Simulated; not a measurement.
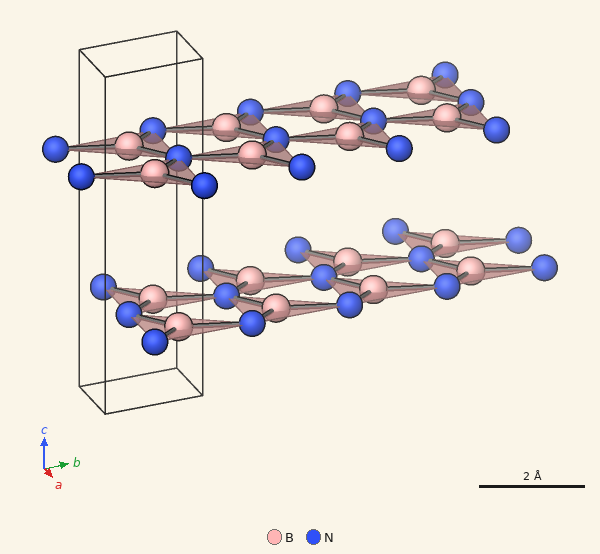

Figure 1. The structure (polyhedral view of the cell of the calculation, repeated 2 × 4 × 1, seen slightly off an axis; polyhedra are completed across the faces of the cell).

## Single-point calculation, with input and output: BN

System: BN (P6₃/mmc, 4 atoms in the cell).
Method: DFT LDA, scalar-relativistic, plane waves, PAW, no spin polarisation.

The structure derives from an entry of the Crystallography Open Database.

### What the program printed
```
Engine: dft, x86_64-unknown-linux-gnu
Pseudopotentials: kind: paw
Pseudopotential: B, paw, valence charge 3, recommended cutoff 420 eV (normal), B.paw
Pseudopotential: N, paw, valence charge 5, recommended cutoff 420 eV (normal), N.paw
Functional definition: SPW92
  exchange = slater_x
  correlation = pw_c
Crystal: 4 atoms, lattice volume = 35.866 Å³
Basis set: ecut = 420 eV, 689 PW (Γ)
Bands: 12, of which v1, the nominal top of the filled ones, is band 8 counted from 1 (7 counted from 0)
Symmetry: 24 space group operations
Space group: P63/mmc (ITA 194), of the structure as read, at distance tolerance 3.3e-5 Å
k-points: 57 of 576
Non-local potential: B, projectors of the file, l = 0: 2, l = 1: 2, l = 2: 1
Non-local potential: N, projectors of the file, l = 0: 2, l = 1: 2, l = 2: 1
PAW form: soft (Blöchl's): semilocal exchange-correlation on the pseudo side does not see the compensation charge
PAW frozen core: B, regenerated for the run's functional, and the local potential with it (the file was generated under x = pbe(κ = 0.804, μ = 0.2195149727645171), c = pbe(β = 0.06672455060314922))
PAW frozen core: N, regenerated for the run's functional, and the local potential with it (the file was generated under x = pbe(κ = 0.804, μ = 0.2195149727645171), c = pbe(β = 0.06672455060314922))
PAW one-centre angular grid: B, 110 points (default); XC on 64 Gauss nodes
PAW one-centre angular grid: N, 110 points (default); XC on 64 Gauss nodes
Initial density: superposition of atomic densities (neutral atoms: chi_scale 0, normalization atom), corrected by the library's trained network
Initial wavefunctions: pseudopotential atomic-orbital guess
Functional: x = slater, c = lda
SCF iter   1: F=—  HF=-1052.695477 eV  |F-HF|=—  |Δ(HF+E_count)|=         —  Δρ=8.65e-3  dr2=2.43e-2  ethr=1.77e-3  ⟨swp⟩=6.4  Hψ=4071  notcnv=0
preconditioner: auto → none  [insulator: Δε(μ)=3.989 eV  Ē_g=15.611 eV  σ=0.100 eV  W_gap=1.00  n_scr=4 (ndim 8)  ℏωp=24.8 eV  f_vac=0.022  D(μ)=0.00/eV (n_scr^D=0)  ε∞_Penn≈3.5]
SCF iter   2: F=—  HF=-1052.689457 eV  |F-HF|=—  |Δ(HF+E_count)|=   6.02e-3  Δρ=4.14e-3  dr2=2.78e-3  ethr=1.52e-4  ⟨swp⟩=2.7  Hψ=1572  notcnv=0
SCF iter   3: F=—  HF=-1052.688626 eV  |F-HF|=—  |Δ(HF+E_count)|=   8.31e-4  Δρ=1.57e-3  dr2=3.65e-4  ethr=1.74e-5  ⟨swp⟩=2.3  Hψ=1118  notcnv=0
SCF iter   4: F=—  HF=-1052.688535 eV  |F-HF|=—  |Δ(HF+E_count)|=   9.06e-5  Δρ=2.36e-4  dr2=9.44e-6  ethr=2.28e-6  ⟨swp⟩=1.0  Hψ=684  notcnv=0
SCF iter   5: F=—  HF=-1052.688534 eV  |F-HF|=—  |Δ(HF+E_count)|=   1.37e-6  Δρ=2.04e-5  dr2=4.90e-8  ethr=5.90e-8  ⟨swp⟩=2.4  Hψ=1138  notcnv=0
SCF iter   6: F=-1052.688534 eV  HF=-1052.688534 eV  |F-HF|=2.21e-9  |Δ(HF+E_count)|=   2.05e-8  Δρ=5.39e-6  dr2=3.84e-9  ethr=3.06e-10  ⟨swp⟩=2.6  Hψ=2609  notcnv=0
SCF 1 converged in 6 iterations: F = -1052.688534 eV  dr2 = 3.84e-9
  greatest PAW one-centre occupation: 0.791 electrons in one spin orbital (limit 2), on the N atom at site 3 (counted from 0), in its partial waves of l = 0
SCF converged after 6 iterations
Free energy (F): -1052.688534 eV
Harris-Foulkes:  -1052.688534 eV  (|F-HF|=2.21e-9)
Internal energy: -1052.688534 eV  (E = F + TS)
E sigma→0 (E₀):  -1052.688534 eV
Fermi energy:    6.557719 eV
--- Per-component energies (eV) ---
  E_band       = -41.138978
  E_kinetic    = 366.328428
  E_local      = -695.550809  (includes V_loc(G=0)·N_el)
  E_nonlocal   = 119.834699
  E_hartree    = 222.128632
  E_xc         = -182.191378
  E_vxc        = -227.194404  (∫ρ·V_xc dr)
  E_paw        = -383.558841  (= ΣΔE_a)
  E_vpaw       = -48.814439  (= ΣTr[D̂ρ^β])
  E_aug_tail   = 0.000187  (compensation charges beyond the density's cutoff)
  E_ewald      = -499.931209
  E_core_change = 0.251757  (= ΣΔE_core)
  E_smearing   = -0.000000  (= −TS)
  E_closure    = 0.000000  (closes the sum)
  Σ components = -1052.688534   (vs F -1052.688534, Δ=0.00e0)
--- Forces (eV/Å), atoms counted from 1 ---
  atom   1  B      0.00000000    -0.00000000    -0.00000000
  atom   2  B      0.00000000     0.00000000     0.00000000
  atom   3  N      0.00000000    -0.00000000    -0.00000000
  atom   4  N      0.00000000     0.00000000     0.00000000
  max |Σ_I F_I| component: 8.10e-17 eV/Å
--- Stress (GPa, compression-positive) ---
       -4.133886       0.000000       0.000000
        0.000000      -4.133886      -0.000000
        0.000000      -0.000000      -0.553525
  P = ⅓ Tr σ = -2.9404 GPa (-29.404 kbar)
--- Band table (eV; the first three rows and the last of 57) ---
  k-point 0: bands = ["-13.1233", "-12.8075", "-1.8543", "0.3603", "3.1789", "3.1789", "3.2167", "3.2167", "9.4564", "14.5644", "16.0223", "16.0223"]
  k-point 1: bands = ["-13.0796", "-12.8566", "-1.5857", "-0.0436", "3.1846", "3.1846", "3.2107", "3.2107", "10.1763", "13.6949", "16.0408", "16.0408"]
  k-point 2: bands = ["-12.9709", "-12.9709", "-0.8787", "-0.8787", "3.1972", "3.1972", "3.1972", "3.1972", "11.8786", "11.8786", "16.0848", "16.0848"]
  k-point 56: bands = ["-9.2305", "-9.2305", "-3.4804", "-3.4804", "-2.5520", "-2.5520", "4.5055", "4.5055", "9.0286", "9.0286", "16.1436", "16.1436"]
```

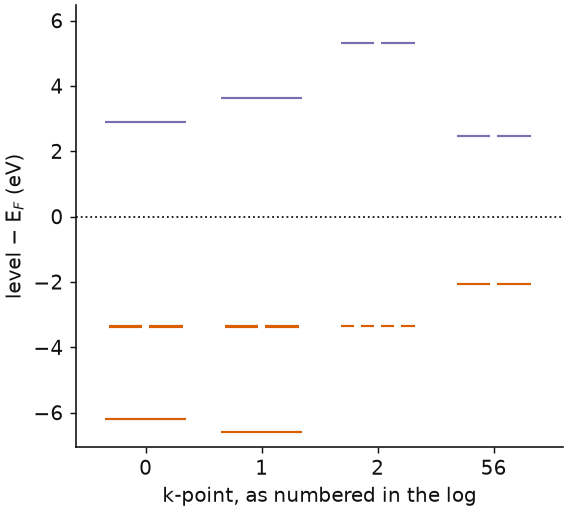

Figure 2. Kohn–Sham levels near the Fermi level (dotted) at the few k-points that the log prints; levels within 0.02 eV of each other stand side by side. Among these points the highest filled and lowest empty levels are 4.52 eV apart; the gap on the full mesh, 4.10 eV, has an edge at a point that isn't printed.

This output came from the following input.

### Input file
```yaml
crystal:
  lattice:
    - [2.49824, 0.0, 0.0]
    - [-1.24912, 2.1635393048, 0.0]
    - [0.0, 0.0, 6.6357]
  atoms:
    - { symbol: B, position: [0.3333333333, 0.6666666667, 0.25] }
    - { symbol: B, position: [0.6666666667, 0.3333333333, 0.75] }
    - { symbol: "N", position: [0.3333333333, 0.6666666667, 0.75] }
    - { symbol: "N", position: [0.6666666667, 0.3333333333, 0.25] }
basis:
  ecutwfc: 420
kpoints:
  mp_grid: { grid: [12, 12, 4] }
hamiltonian:
  xc: lda
scf:
  occupations: { method: gaussian, width: 0.1 }
output:
  forces: true
  stress: true
  eigenvalues: true
```

Launched with:
```bash
dft run input.yaml --threads 1 --pin off --max-ram 3072MiB --backend cpu --events-out ev --progress --plain --runs-dir out
```

### Results in brief

```json
{"quantity": "outcome", "value": "converged"}
{"quantity": "space group (tolerance 0.01 Å)", "value": "P6₃/mmc (194)"}
{"quantity": "electrons treated", "value": "16"}
{"quantity": "free energy", "value": "−1052.6885 eV"}
{"quantity": "Fermi energy", "value": "6.558 eV"}
{"quantity": "gap on the k-point mesh", "value": "4.10 eV"}
{"quantity": "pressure", "value": "−2.94 GPa"}
{"quantity": "largest force (length of the vector)", "value": "under 0.001 eV/Å"}
{"quantity": "hardware", "value": "1 thread of Intel Xeon @ 2.50GHz (Skylake/Cascade Lake), 189 GiB of memory available, shared host"}
{"quantity": "wall time", "value": "4.1 s"}
{"quantity": "peak memory", "value": "0.3 GiB"}
```
